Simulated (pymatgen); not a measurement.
# Powder pattern of KCrF₃

KCrF₃ (space group I4/mcm, No. 140); a = 6.052 Å and c = 8.022 Å. This is a computed pattern, not a measured one: kinematic X-ray intensities for Cu Kα₁ radiation (1.5406 Å) from 0° to 75°, with the atoms at rest and neutral spherical atoms. Lines under 1 % of the strongest are left out.

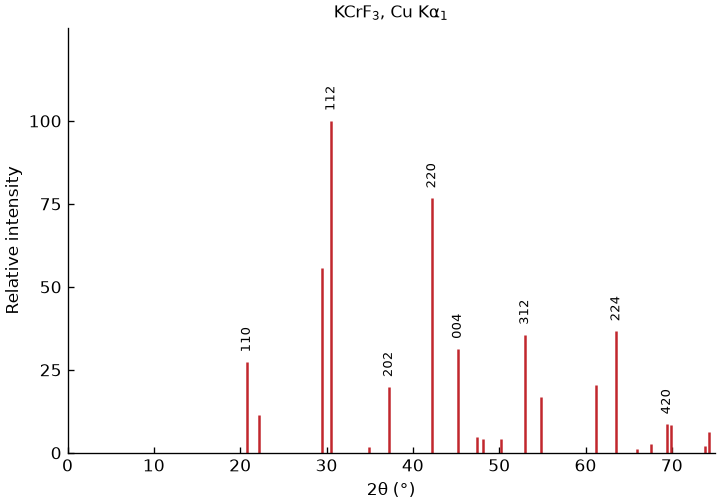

The highest line, (112), stands at 2θ = 30.52° (d = 2.927 Å). The next strongest, (220) at 42.20°, reaches 77 % of it. For every line h + k + l is even: the cell is body-centred, and the other reflections cancel. The first line, (110) at 20.74°, comes from the widest-spaced planes that reflect noticeably, 4.280 Å apart.

Run time: 1.5 s on 1 thread of Arm Neoverse V1, shared host (pymatgen, X-ray powder pattern, KCrF3).
